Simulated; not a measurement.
# Single-point calculation of Al

- system: Al (slab, 12 atoms in the cell)
- method: DFT PBE+D3(BJ), scalar-relativistic, plane waves, PAW, PAW set soft_1, no spin polarisation

The structure derives from an entry of the Crystallography Open Database.

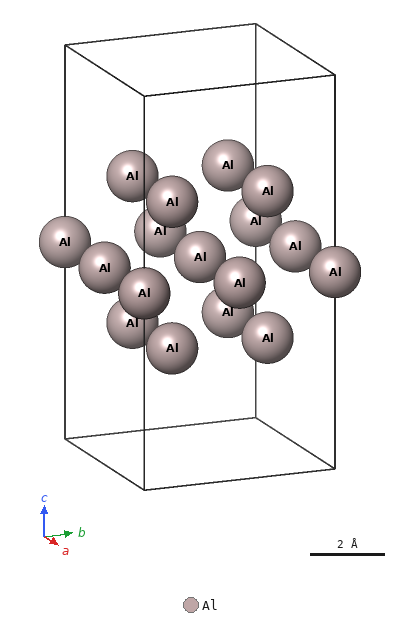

Figure 1. The structure (spheres-only view of the cell of the calculation, with the vacuum cut short, seen slightly off an axis). An atom can appear more than once, as a periodic image.

### The input
```yaml
crystal:
  lattice:
    - [5.6314608525, 0.0, 0.0]
    - [0.0, 5.6314608525, 0.0]
    - [0.0, 0.0, 21.1495692393]
  atoms:
    - { symbol: Al, position: [0.25, 0.25, 0.1891291475] }
    - { symbol: Al, position: [0.25, 0.75, 0.1891291475] }
    - { symbol: Al, position: [0.75, 0.25, 0.1891291475] }
    - { symbol: Al, position: [0.75, 0.75, 0.1891291475] }
    - { symbol: Al, position: [0.0, 0.0, 0.2871045368] }
    - { symbol: Al, position: [0.0, 0.5, 0.2871045368] }
    - { symbol: Al, position: [0.5, 0.0, 0.2871045368] }
    - { symbol: Al, position: [0.5, 0.5, 0.2871045368] }
    - { symbol: Al, position: [0.25, 0.25, 0.3853302707] }
    - { symbol: Al, position: [0.25, 0.75, 0.3853302707] }
    - { symbol: Al, position: [0.75, 0.25, 0.3853302707] }
    - { symbol: Al, position: [0.75, 0.75, 0.3853302707] }
basis:
  ecutwfc: 420
kpoints:
  mp_grid: { grid: [5, 5, 1] }
hamiltonian:
  xc: pbe
  pseudopotentials: { kind: paw, paw: { folder: soft_1 } }
  dispersion: d3bj
scf:
  occupations: { method: gaussian, width: 0.1 }
output:
  forces: true
  eigenvalues: true
efield:
  axis: 3
  dipole_correction: true
  ramp_width: 0.04
```

Launch command:
```bash
dft run input.yaml --threads 1 --pin off --max-ram 3072MiB --backend cpu --events-out ev --progress --plain --runs-dir out
```

### Output
```
Engine: dft, x86_64-unknown-linux-gnu
Pseudopotentials: kind: paw
Pseudopotential: Al, paw, valence charge 3, recommended cutoff 420 eV (normal), [file]
Functional definition: PBE
  parameter kappa = 0.804
  parameter beta = 0.06672455060314922
  exchange = pbe_x(kappa = kappa, mu = beta*pi^2/3)
  correlation = pbe_c(beta = beta)
Crystal: 12 atoms, lattice volume = 670.724 Å³
Basis set: ecut = 420 eV, 13099 PW (Γ), exchange–correlation on 80×80×288 points (8 copies of the dense FFT grid, shifted against one another)
Bands: 30, of which v1, the nominal top of the filled ones, is band 18 counted from 1 (17 counted from 0)
Symmetry: 32 space group operations
Space group: P4mm (ITA 99), of the structure as read, at distance tolerance 8.8e-5 Å
k-points: 6 of 25
Non-local potential: Al, projectors of the file, l = 0: 2, l = 1: 2, l = 2: 1
PAW form: soft (Blöchl's): semilocal exchange-correlation on the pseudo side does not see the compensation charge
PAW one-centre angular grid: Al, 110 points (default); XC on 64 Gauss nodes
Initial density: superposition of atomic densities (neutral atoms: chi_scale 0, normalization atom)
Initial wavefunctions: pseudopotential atomic-orbital guess
Functional: x = pbe(κ = 0.804, μ = 0.2195149727645171), c = pbe(β = 0.06672455060314922)
SCF iter   1: F=—  HF=-6450.845204 eV  |F-HF|=—  |Δ(HF+E_count)|=         —  Δρ=1.44e-2  dr2=8.31e0  ethr=3.10e-3  p=0.000 e·Å  D=4.88e-9 V/Å  ΔV_dip=-0.00 eV  dr2_dipole=2.82e-5  V_vac-E_F(+/−)=6.28/6.28 eV  ⟨swp⟩=8.0  Hψ=1116  notcnv=0
efield: sawtooth ramp at fractional position 0.7672 (placed from the atoms, in the widest stretch of the axis that holds none; the zero of the levels goes with the place), width 0.0400; the density the first Hamiltonian is built on has a dipole p = 0.000 e·Å; the dipole correction subtracts the counter field D = 4.88e-9 V/Å, which shifts the + side's vacuum level by -0.00 eV against the − side's; the planar-averaged density in the ramp window peaks in size at 1.2e-8 e/Å³
preconditioner: auto → LDOS  [metal: Δε(μ)=0.068 eV  Ē_g=6.152 eV  σ=0.100 eV  W_gap=0.37  n_scr=58 (ndim 8)  ℏωp=8.6 eV  f_vac=0.536  D(μ)=8.80/eV (n_scr^D=38)  β→1.0]
SCF iter   2: F=—  HF=-6449.093884 eV  |F-HF|=—  |Δ(HF+E_count)|=    1.75e0  Δρ=6.02e-3  dr2=5.97e-1  ethr=3.10e-3  p=0.001 e·Å  D=2.17e-4 V/Å  ΔV_dip=-0.00 eV  dr2_dipole=7.21e-6  V_vac-E_F(+/−)=5.02/5.03 eV  ⟨swp⟩=4.0  Hψ=457  notcnv=0  defer=22
SCF iter   3: F=—  HF=-6449.120486 eV  |F-HF|=—  |Δ(HF+E_count)|=   2.66e-2  Δρ=1.09e-3  dr2=2.63e-2  ethr=1.66e-3  p=0.001 e·Å  D=2.45e-4 V/Å  ΔV_dip=-0.01 eV  dr2_dipole=2.85e-4  V_vac-E_F(+/−)=4.61/4.61 eV  ⟨swp⟩=3.2  Hψ=287  notcnv=0  defer=22
SCF iter   4: F=—  HF=-6449.113749 eV  |F-HF|=—  |Δ(HF+E_count)|=   6.74e-3  Δρ=2.79e-4  dr2=1.37e-3  ethr=7.31e-5  p=-0.000 e·Å  D=-9.88e-5 V/Å  ΔV_dip=0.00 eV  dr2_dipole=4.40e-5  V_vac-E_F(+/−)=4.49/4.49 eV  ⟨swp⟩=2.0  Hψ=268  notcnv=0  defer=22
SCF iter   5: F=—  HF=-6449.114040 eV  |F-HF|=—  |Δ(HF+E_count)|=   2.91e-4  Δρ=1.31e-4  dr2=6.56e-4  ethr=3.80e-6  p=0.002 e·Å  D=4.26e-4 V/Å  ΔV_dip=-0.01 eV  dr2_dipole=1.89e-5  V_vac-E_F(+/−)=4.48/4.49 eV  ⟨swp⟩=2.3  Hψ=295  notcnv=0  defer=22
SCF iter   6: F=—  HF=-6449.113951 eV  |F-HF|=—  |Δ(HF+E_count)|=   8.88e-5  Δρ=2.26e-5  dr2=1.72e-5  ethr=1.82e-6  p=0.000 e·Å  D=5.31e-5 V/Å  ΔV_dip=-0.00 eV  dr2_dipole=5.71e-7  V_vac-E_F(+/−)=4.48/4.48 eV  ⟨swp⟩=2.2  Hψ=252  notcnv=0  defer=22
SCF iter   7: F=—  HF=-6449.113787 eV  |F-HF|=—  |Δ(HF+E_count)|=   1.64e-4  Δρ=6.54e-6  dr2=4.34e-7  ethr=4.78e-8  p=0.000 e·Å  D=8.73e-5 V/Å  ΔV_dip=-0.00 eV  dr2_dipole=3.44e-13  V_vac-E_F(+/−)=4.48/4.48 eV  ⟨swp⟩=2.0  Hψ=290  notcnv=0  defer=22
SCF iter   8: F=-6449.113787 eV  HF=-6449.113787 eV  |F-HF|=2.94e-8  |Δ(HF+E_count)|=   3.22e-7  Δρ=8.23e-7  dr2=6.85e-9  ethr=2.78e-10  p=0.000 e·Å  D=7.00e-5 V/Å  ΔV_dip=-0.00 eV  dr2_dipole=1.02e-9  V_vac-E_F(+/−)=4.48/4.48 eV  ⟨swp⟩=16.3  Hψ=1218  notcnv=0
SCF 1 converged in 8 iterations: F = -6449.113787 eV  dr2 = 6.85e-9
  greatest PAW one-centre occupation: 0.483 electrons in one spin orbital (limit 2), on the Al atom at site 11 (counted from 0), in its partial waves of l = 0
```

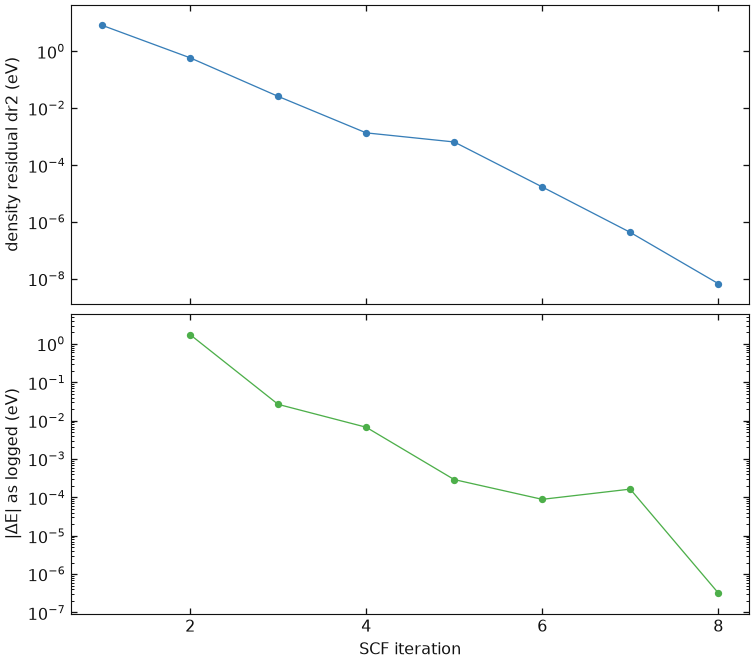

Figure 2. Convergence of the self-consistent field: density residual dr2 and size of the energy change against the SCF iteration. The residual falls at every step.

```
SCF converged after 8 iterations
Free energy (F): -6449.113787 eV
Harris-Foulkes:  -6449.113787 eV  (|F-HF|=2.94e-8)
Internal energy: -6449.092403 eV  (E = F + TS)
E sigma→0 (E₀):  -6449.103095 eV
Entropy (-TS):   -0.021384 eV (-1.782 meV/atom)
Fermi energy:    -0.790819 eV
Dipole field:    D = 0.000093 V/Å  (p = 0.000346 e·Å, saw-weighted, corrected)
Work function:   Φ+ = 4.4767 eV   Φ− = 4.4787 eV
Levels:          The Fermi level and band energies are counted from a zero that moves with the ramp; work functions are not
--- Per-component energies (eV) ---
  E_band       = -167.581860
  E_kinetic    = 251.891895
  E_local      = -6366.971946  (includes V_loc(G=0)·N_el)
  E_nonlocal   = 122.745352
  E_hartree    = 3101.009902
  E_xc         = -441.467579
  E_vxc        = -335.384480  (∫ρ·V_xc dr)
  E_paw        = -5632.608784  (= ΣΔE_a)
  E_vpaw       = -41.883965  (= ΣTr[D̂ρ^β])
  E_aug_tail   = -0.000028  (compensation charges beyond the density's cutoff)
  E_efield     = 0.000000  (sawtooth field / dipole correction)
  E_vefield    = 0.000003  (∫n·V_field dr)
  E_ewald      = 2518.896644
  E_disp       = -2.587859  (pairwise vdW)
  E_smearing   = -0.021384  (= −TS)
  E_closure    = 0.000000  (closes the sum)
  Σ components = -6449.113787   (vs F -6449.113787, Δ=0.00e0)
--- Forces (eV/Å), atoms counted from 1 ---
  atom   1  Al     0.00000000     0.00000000     0.00963713
  atom   2  Al     0.00000000     0.00000000     0.00963713
  atom   3  Al     0.00000000     0.00000000     0.00963713
  atom   4  Al     0.00000000    -0.00000000     0.00963713
  atom   5  Al     0.00000000    -0.00000000     0.01263715
  atom   6  Al     0.00000000    -0.00000000     0.01263715
  atom   7  Al     0.00000000     0.00000000     0.01263715
  atom   8  Al     0.00000000     0.00000000     0.01263715
  atom   9  Al    -0.00000000    -0.00000000    -0.02227861
  atom  10  Al     0.00000000    -0.00000000    -0.02227861
  atom  11  Al    -0.00000000     0.00000000    -0.02227861
  atom  12  Al    -0.00000000     0.00000000    -0.02227861
  max |Σ_I F_I| component: 1.73e-5 eV/Å
--- Band table (eV; the first three rows and the last of 6) ---
  k-point 0: bands = ["-11.0557", "-8.9236", "-6.5475", "-6.5475", "-6.4239", "-6.4239", "-5.6747", "-4.4518", "-4.4518", "-4.3581", "-4.3581", "-2.6972", "-2.6972", "-2.6642", "-1.5384", "-1.5384", "-1.4058", "-1.0163", "-0.8051", "-0.8051", "-0.7291", "-0.7291", "0.8065", "1.0018", "1.1464", "1.2246", "1.2246", "2.2975", "2.2975", "2.3072"]
  k-point 1: bands = ["-10.8701", "-8.7399", "-8.1150", "-6.3692", "-6.2441", "-6.0144", "-5.4920", "-4.5209", "-4.2691", "-4.1870", "-3.7621", "-3.6545", "-2.8031", "-2.4906", "-2.4717", "-1.6876", "-1.6651", "-1.3624", "-0.6352", "-0.0106", "0.1165", "0.2711", "0.7680", "1.2163", "1.3132", "1.3963", "1.6755", "2.0852", "2.2350", "2.4773"]
  k-point 2: bands = ["-10.3147", "-9.3939", "-8.1904", "-7.2793", "-5.8363", "-5.7080", "-4.9569", "-4.9460", "-4.8285", "-4.0445", "-3.7256", "-3.6749", "-2.8384", "-2.8294", "-2.2390", "-1.9725", "-1.1466", "-0.8377", "-0.1431", "-0.1325", "0.0225", "0.3112", "0.6715", "1.9049", "1.9101", "2.2176", "2.3494", "2.4452", "2.5572", "2.7542"]
  k-point 5: bands = ["-9.5775", "-8.6616", "-8.6616", "-7.7521", "-7.4607", "-6.5545", "-6.5545", "-5.6548", "-4.2224", "-3.3278", "-3.3278", "-2.4426", "-1.6144", "-1.6144", "-1.3366", "-1.2804", "-0.4510", "-0.4510", "0.2260", "0.3679", "0.4078", "0.4452", "0.4452", "0.6288", "1.8045", "2.1620", "2.1620", "2.3273", "2.4092", "2.8155"]
```

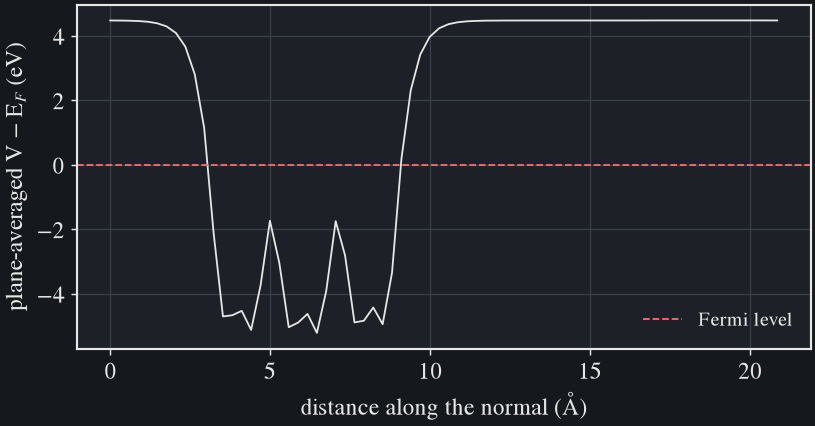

Figure 3. Plane average of the electrostatic potential energy of an electron across the cell, from the Fermi level. The vacuum level lies 4.48 eV above the Fermi level.

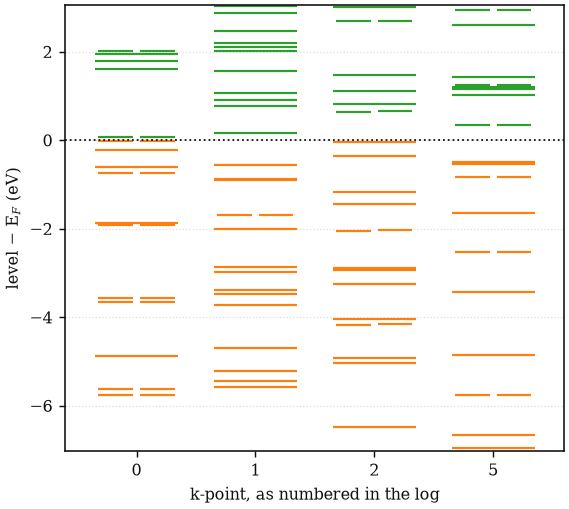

Figure 4. Kohn–Sham levels near the Fermi level (dotted) at the few k-points that the log prints; levels within 0.02 eV of each other stand side by side. The system is metallic on the full mesh.

### Results in brief

| quantity | value |
| --- | --- |
| outcome | converged |
| electrons treated | 36 |
| free energy | −6449.1138 eV |
| work function, top face | 4.48 eV |
| work function, bottom face | 4.48 eV |
| Fermi energy | −0.791 eV |
| gap on the k-point mesh | none (metallic) |
| work function (upper face) | 4.48 eV |
| largest force (length of the vector) | 0.022 eV/Å |
| hardware | 1 thread of Intel Xeon @ 2.50GHz (Skylake/Cascade Lake), 32 GiB of memory available, shared host |
| wall time | 9.9 s |
| peak memory | 0.61 GiB |
